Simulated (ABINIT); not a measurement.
# Bands of Si along high-symmetry lines

Si in the cubic space group Fd3̄m, a = 5.427 Å. The plot shows bands computed with LDA in ABINIT (a plane-wave cutoff of 327 eV). Dots are the computed points. Zero is the top of the valence band.

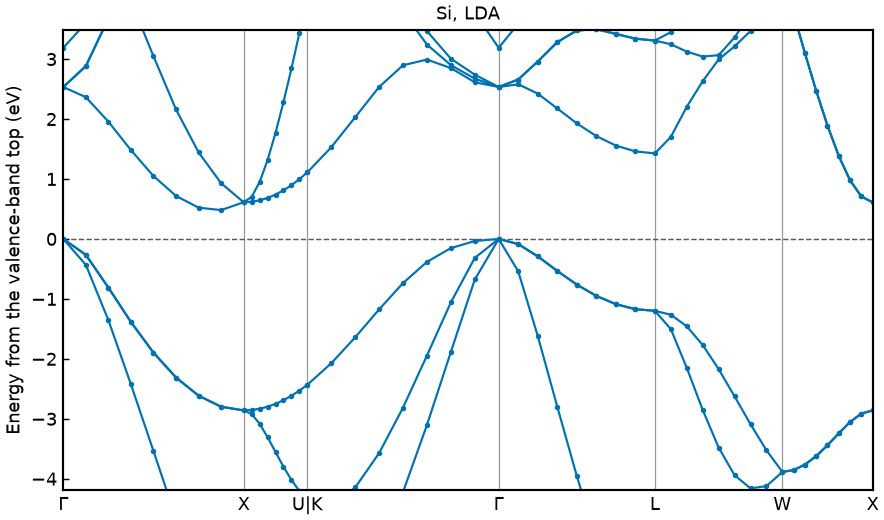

On the lines shown, the highest filled state is at Γ, the lowest empty one between X and Γ (about 13 % of the way from X). That makes an indirect gap of 0.48 eV. Vertical transitions start at 2.53 eV, at Γ. LDA as a rule gives too small a gap, so the measured one is probably larger.

| point | highest filled (eV) | lowest empty (eV) | difference (eV) |
| --- | --- | --- | --- |
| Γ | 0.00 | 2.53 | 2.53 |
| X | −2.86 | 0.61 | 3.47 |
| U | −2.43 | 1.11 | 3.54 |
| K | −2.43 | 1.11 | 3.54 |
| L | −1.20 | 1.43 | 2.63 |
| W | −3.89 | 4.20 | 8.09 |

Some of these levels lie outside the frame of the plot.

The crystal structure behind this run, an ordinary form of Si, was measured under non-ambient conditions.

Wall times in the study that this comes from, which may hold more runs than are used here (ABINIT, LDA, Si, 2 atoms, cutoff 12 Ha), all on 4 MPI ranks of Arm Neoverse V1, shared host:

| run | k-mesh | wall time |
| --- | --- | --- |
| SCF | 6×6×6 | 1.9 s |
| bands | – | 2.4 s |

Each time is that of one step. Some steps read the files of earlier runs, which need not all be listed here.
